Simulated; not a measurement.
# Charge state +1 of V_F in LiF (Fm-3m), part 2 of 2

Aim: the structure, spin and electronic states of V_F in LiF (Fm-3m) with charge +1. The model is a cell of 64 host atoms with 1 F taken out.

Plane-wave PAW DFT, PBEsol; relaxation and single points of a defect supercell at fixed charge in a uniform background.

So far: The starting structure; Relaxation, PBEsol.

## (3) Single point on the relaxed structure

Level of this step: plane-wave PAW DFT, PBEsol; single point of a charged defect supercell on the structure relaxed with PBEsol; PAW set soft_1.

Defect states can disperse in a cell of this size, so the energy is taken again at a 2×2×2 shifted mesh, on the relaxed structure. This run also reports how far each state near the gap is spread.

The sampling is now a 2×2×2 shifted mesh.

The input, qp1.point/input.yaml:

```yaml
crystal:
  checkpoint: "../qp1.relax.run"
  host: checkpoint
total_charge: 1
basis:
  ecutwfc: 420
  xc_grid: 2
hamiltonian:
  xc: pbesol
  pseudopotentials: { kind: paw, paw: { folder: soft_1 }, xc_functional: pbe }
kpoints:
  mp_grid: { grid: [2, 2, 2], shift: [0.5, 0.5, 0.5] }
scf:
  occupations: { method: fermi_dirac, width: 0.01 }
  max_iter: 60
output:
  forces: true
  eigenvalues: true
  charged_corrections:
    epsilon: 2.09
    static_epsilon: 9.46
    defect_position: [0.25, 0.5, 0.5]
  eigenstates: { localisation: true }
  populations: true
  band_densities: [{ bands: [v1, v1] }, { bands: [c1, c1] }]
  write_density: true
  write_potential: true
  volumetric_format: npy
checkpoint:
  read: "../qp1.relax.run"
  write: "../qp1.point.run"
  compress: false
  write_wavefunctions: false
  write_every: 100000
```

On the command line:

```sh
$ dft run input.yaml --threads 4 --pin off --max-ram 7536MiB --backend cpu --events-out ev --progress --plain --runs-dir out
```

Numbers of over 12 decimals in the logs are rounded to 6 here.

Log:

```text
[...]
crystal.checkpoint: the structure is that of <dir>, a `relax` run, at its step 4: its result, under pbesol at a charge of 1 e; 63 atoms read, 0 with a starting moment; crystal.structure_sha256 for this input is
[...]
Crystal: 63 atoms, lattice volume = 514.534 Å³
Basis set: ecut = 420 eV, 10059 PW (Γ), exchange–correlation on 108×108×108 points (8 copies of the dense FFT grid, shifted against one another)
Bands: 219, of which v1, the nominal top of the filled ones, is band 156 counted from 1 (155 counted from 0)
Symmetry: 1 space group operations
[...]
k-points: 4 of 8 (time reversal used)
[...]
Stability of the state it starts from, as read at its close in the unpolarized treatment: not read negative (Ritz values of 1 − χ₀K, real part plus size of imaginary part, from 0.98 to 1.2, by its mixing steps under no symmetry)
[...]
iter 1 solved again at ethr=5.02e-9 eV; its pass at ethr=3.10e-3 eV (dr2=1.57e-5 eV) is discarded
[...]
SCF iter   4: F=-31412.473075 eV  HF=-31412.473075 eV  |F-HF|=1.63e-8  |Δ(HF+E_count)|=   4.23e-8  Δρ=4.99e-6  dr2=8.54e-8  ethr=3.21e-11  ⟨swp⟩=9.8  Hψ=5634  notcnv=0
SCF 1 converged in 4 iterations: F = -31412.473075 eV  dr2 = 8.54e-8
[...]
SCF converged after 4 iterations
Free energy (F): -31412.473075 eV
[...]
Internal energy: -31412.473075 eV  (E = F + TS)
E sigma→0 (E₀):  -31412.473075 eV
Fermi energy:    4.541409 eV
[...]
--- Forces (eV/Å), atoms counted from 1 ---
  atom   1  Li     0.00094807    -0.00011280    -0.00026261
  atom   2  Li     0.00077466     0.00077648     0.00021060
  [... 9 atoms left out ...]
  atom  12  Li    -0.00080193     0.00092963    -0.00044772
  [... 6 atoms left out ...]
  atom  19  Li    -0.00043480    -0.00014486     0.00076817
  [... 1 atom left out ...]
  atom  21  F     -0.00012700    -0.00045808     0.00008063
  [... 2 atoms left out ...]
  atom  24  F     -0.00013882    -0.00119558     0.00082008
  atom  25  Li     0.00114741     0.00035764     0.00096392
  [... 1 atom left out ...]
  atom  27  Li    -0.00000616    -0.00003980    -0.00058759
  atom  28  Li     0.00005037    -0.00083333    -0.00015203
  [... 1 atom left out ...]
  atom  30  F      0.00053272    -0.00079587     0.00003241
  [... 25 atoms left out ...]
  atom  56  Li    -0.00055680     0.00005648    -0.00122183
  [... 4 atoms left out ...]
  atom  61  F     -0.00009353    -0.00036404     0.00015564
  [... 2 atoms left out ...]
  max |Σ_I F_I| component: 1.21e-4 eV/Å
--- Charged-cell corrections in eV (Makov–Payne, q = +1.000 e, ε = 2.090 of the electrons, 9.460 with the ions) ---
[...]
E_corr1          = +1.219764  (monopole, q²α_M/2εL)
  F Makov-Payne    = n/a  (the rows are of the electrons' constant alone; dft place-levels tells what screens the charge)
[...]
--- Band table (eV) ---
[...]
[... further k-points left out ...]
--- Löwdin populations: 63 sites ---
  site symbol       q [e]
     0     Li      2.2184
     1     Li      2.2195
  [... 9 atoms left out ...]
    11     Li      2.2076
  [... 6 atoms left out ...]
    18     Li      2.2076
  [... 1 atom left out ...]
    20      F      7.7155
  [... 2 atoms left out ...]
    23      F      7.7155
    24     Li      2.2076
  [... 1 atom left out ...]
    26     Li      2.2076
    27     Li      2.2076
  [... 1 atom left out ...]
    29      F      7.7155
  [... 25 atoms left out ...]
    55     Li      2.2076
  [... 4 atoms left out ...]
    60      F      7.7155
  [... 2 atoms left out ...]
  spilling = 0.005919 (of n_electrons = 312.000000)
--- Band densities, each state counted as filled ---
  window                                       electrons  max residual (eV)  cut levels
  bands: [v1, v1]                               2.000000             3.4e-9           4
  bands: [c1, c1]                               2.000000             5.0e-5           0
```

The job ended after 28 s (4 threads of AMD EPYC 7B13 (Zen 3), shared host; peak memory 2.3 GiB; 1.8 min of CPU time).

Under PBEsol at a 2×2×2 shifted mesh the largest force component on this structure is 0.00 eV/Å.

From eigenstates.tsv, first k-point; energies on the run's zero. The participation number counts the atoms that a state is spread over, of 63; bands count from 0.

| spin | band | energy (eV) | occupation | participation | largest share on | share |
| --- | --- | --- | --- | --- | --- | --- |
| both | 150 | 0.686 | 2.00 | 24.2 | F6 | 0.06 |
| both | 151 | 0.782 | 2.00 | 22.6 | F38 | 0.10 |
| both | 152 | 0.782 | 2.00 | 22.6 | F38 | 0.10 |
| both | 153 | 0.789 | 2.00 | 27.0 | F55 | 0.05 |
| both | 154 | 0.830 | 2.00 | 30.2 | F46 | 0.06 |
| both | 155 | 0.830 | 2.00 | 30.2 | F53 | 0.05 |
| both | 156 | 8.246 | 0.00 | 12.5 | Li12 | 0.11 |
| both | 157 | 10.548 | 0.00 | 60.8 | Li1 | 0.02 |
| both | 158 | 11.295 | 0.00 | 53.9 | F52 | 0.04 |
| both | 159 | 11.295 | 0.00 | 53.9 | F24 | 0.04 |
| both | 160 | 11.539 | 0.00 | 55.7 | Li2 | 0.03 |

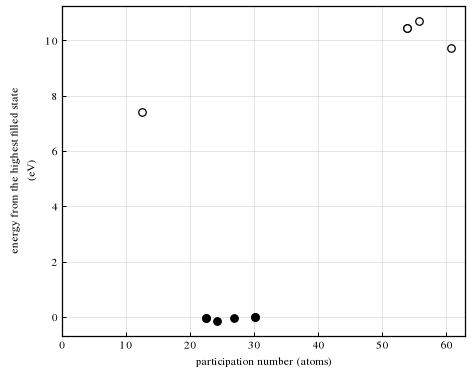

States next to the filling edge at the first k-point: energy against spread. Filled marks are occupied, open marks empty.

Under PBEsol at the first k-point of a 2×2×2 shifted mesh, the highest filled state is spread over 30 of 63 atoms, and the lowest empty one, 7.42 eV above it, is spread over 12 of 63 atoms.

Löwdin populations of the atoms near the centre, and their excess over far atoms of the same element, which can also hold differences between inequivalent host sites (the log counts sites from 0):

| atom | distance from the centre (Å) | electrons | excess |
| --- | --- | --- | --- |
| Li28 | 2.18 | 2.208 | -0.011 |
| Li19 | 2.19 | 2.208 | -0.011 |
| Li25 | 2.19 | 2.208 | -0.011 |
| Li56 | 2.19 | 2.208 | -0.011 |
| Li27 | 2.19 | 2.208 | -0.011 |
| Li12 | 2.19 | 2.208 | -0.011 |
| F24 | 2.76 | 7.716 | -0.001 |
| F30 | 2.76 | 7.716 | -0.001 |

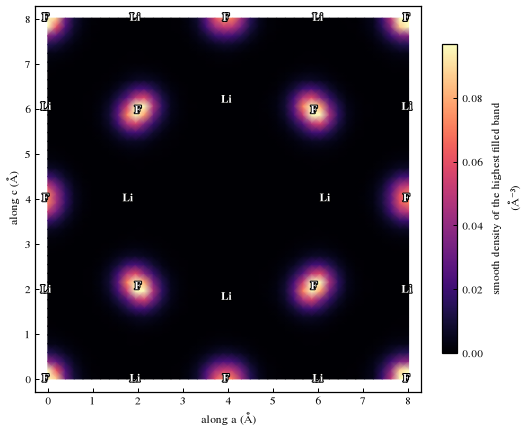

Smooth density of the highest filled band in the ac plane at fractional y = 0.500, through the centre, with atoms of Li and F within 0.45 Å of it.

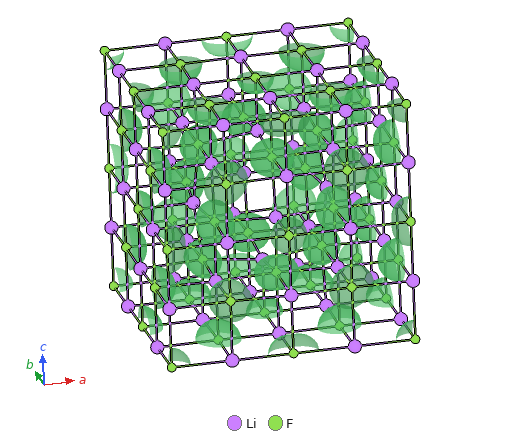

Surface of smooth density of the highest filled band = 0.012 Å⁻³, which holds about 70 % of the integral of its size.

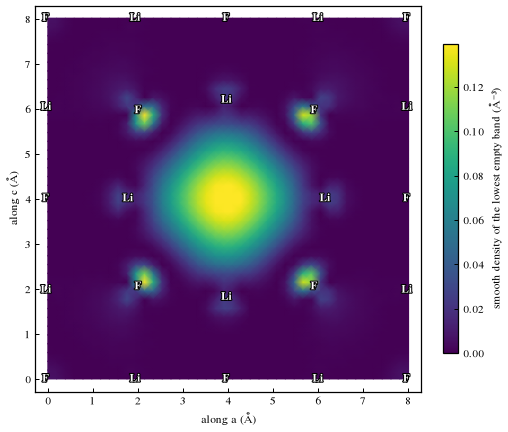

Smooth density of the lowest empty band in the ac plane at fractional y = 0.500, through the centre, with atoms of Li and F within 0.45 Å of it.

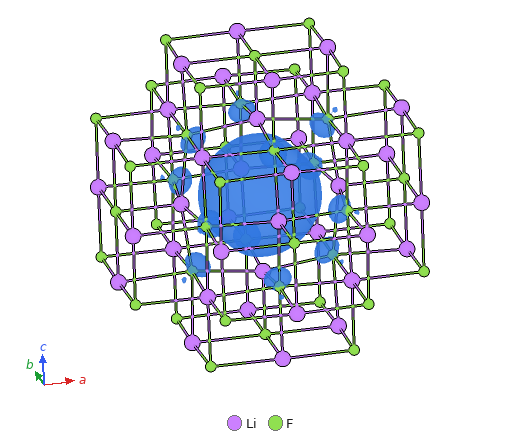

Surface of smooth density of the lowest empty band = 0.03 Å⁻³, which holds about 70 % of the integral of its size. Atoms within 5.5 Å of the centre are drawn.

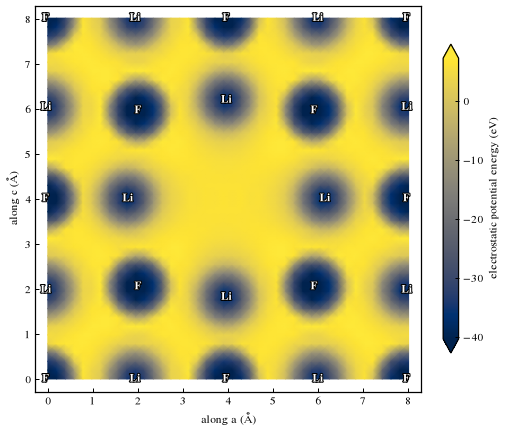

Electrostatic potential energy in the ac plane at fractional y = 0.500, through the centre, with atoms of Li and F within 0.45 Å of it. With pseudopotentials it is smooth inside the atoms' cores, unlike the true potential.

## (4) Outcome

```
charge                                                                 : +1
total moment                                                           : none, the run has no spin polarisation
energy gained in the first finished relaxation of this state as set up : 1.59 eV, from the randomly displaced start
largest displacement from the ideal sites                              : 0.19 Å
atoms nearest to the centre                                            : Li 2.18, Li 2.19, Li 2.19, Li 2.19, Li 2.19, Li 2.19 Å
correction by place-levels, image charge and alignment (PBEsol)        : 0.08 eV
highest filled state at the first k-point                              : spread over 30 of 63 atoms
lowest empty state at the first k-point                                : 7.42 eV above it, spread over 12 of 63 atoms
```

**Reading.** At charge +1 the cell relaxes by 1.59 eV from its start (a figure that depends in part on that start) in its first finished relaxation; after the last one (PBEsol) atoms stand up to 0.19 Å from the ideal sites; at the first k-point the highest filled state is spread over 30 of 63 atoms and the lowest empty one lies 7.42 eV above it. place-levels (PBEsol) holds charge +1 at 0 μB, and puts (+1/0) at 6.08 eV above the valence top, with a gap of 9.06 eV. The energy fell by 1.593 eV from the randomly displaced start; against the sites as typed, Li25 ends farthest off, by 0.19 Å, once the mean shift is taken out. Against a neutral run at the same places, place-levels reads the difference in charge as narrow (0.82 Å where it is widest against the cell, wide from 1.39 Å); the carrier so read can be that of either run. Keep in mind: the images are only 8.0 Å apart; PBEsol makes the gap too small and tends to spread out bound carriers.

[Logs are printed without paths, hosts, clocks, repeated set-up lines and the standing remarks that a program may print on its own settings, such as how far it seeks lower states.]

[Hosts, paths, dates, database ids (printed as entryN), source tags and the programs' standing remarks are cut or masked in the printed files.]

[A defect's name tells the site on which it was built; relaxed atoms can leave that site.]

[For some hosts the program warned that the k-mesh of the response run may be too coarse for force constants and the static dielectric constant; such warnings are not shown here.]
